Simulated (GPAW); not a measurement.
System: wurtzite GaP, space group P6_3mc (No. 186), 4 atoms in the cell; a = 3.842 Å, c = 6.333 Å (hexagonal axes). Starting point: LDA, the program's PAW data sets (release 1.2.1) made for this functional, no spin polarisation, no spin-orbit coupling, 4×4×2 k mesh, 400 eV cutoff, Fermi-Dirac smearing of 0.001 eV (GPAW 26.7.0). Many-body step: G0W0 with response cutoff 100 eV, frequency model plasmon pole and response bands 183, extrapolated in the response cutoff.

In LDA the smallest gap over these k points is 1.22 eV, with direct gaps of 1.22 eV at Γ.

> What does G0W0 give?

Over the k points that were corrected, the smallest gap goes from 1.22 eV in LDA (direct at Γ) to 2.33 eV in G0W0 (direct at Γ), a change of +1.11 eV (+90 %). The quasiparticle weight (renormalisation factor) lies between 0.77 and 0.79 for the top filled and first empty levels.

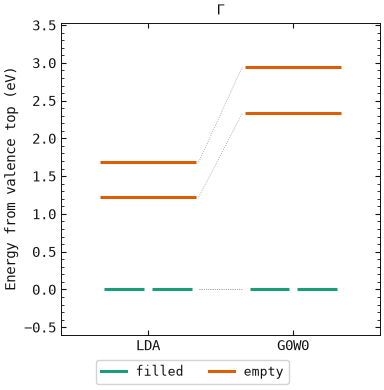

Levels at Γ in LDA and in G0W0, each set counted from its own valence top.

| k point | LDA direct gap (eV) | G0W0 direct gap (eV) |
| --- | --- | --- |
| Γ | 1.22 | 2.33 |

The k mesh is coarse (spacing up to 0.50 Å⁻¹), so the values aren't converged. The quasiparticle gap is taken among the few k points that were corrected. The long-wavelength limit can be off by a per cent or two. The usual form of GaP is zincblende. The potentials hold the d shell of Ga in the core, which widens gaps. The mesh is finite, so these values aren't fully converged.

A run of the GPAW calculation behind this (4 atoms in its input) took 6.2 min of wall time on one thread of AMD EPYC 7571. The host was shared with other jobs, which can slow a run.
